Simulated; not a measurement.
# Density of states of WS₂

WS₂, trigonal, space group R3m (No. 160), a = 3.158 Å and c = 18.490 Å. Calculated with the r²SCAN functional (a plane-wave cutoff of 500 eV and 10 × 10 × 10 k-points); the density of states was taken on 14 × 14 × 14 k-points. Zero is the top of the valence band.

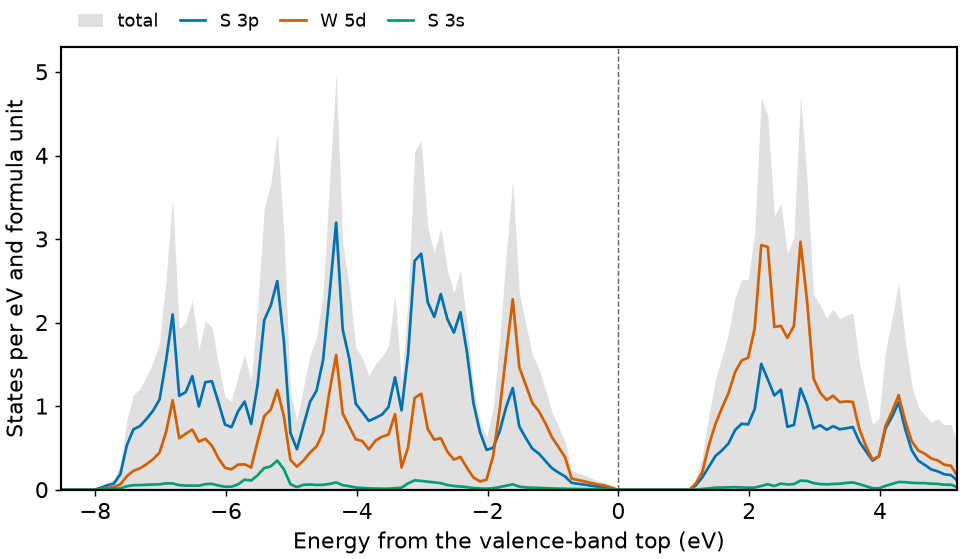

The uppermost 1 eV of the filled states is mainly W 5d (63 %) with S 3p (31 %). Above the gap of 1.2 eV, the first 1.5 eV of empty states are mainly W 5d (62 %) with S 3p (31 %). The tallest filled peak in the plot stands near −4.3 eV and is mainly S 3p (64 %) with W 5d (31 %).

r²SCAN as a rule gives too small a gap. Spin–orbit coupling is left out; with W it would split and shift some states.

Measured cost: 11 s on 2 threads of AMD EPYC 9R45 (Zen 5), shared host (SCF, fields at the nuclei and DOS, r2SCAN, WS2, 3 atoms, k-mesh 10×10×10, cutoff 500 eV, dense mesh 14×14×14).
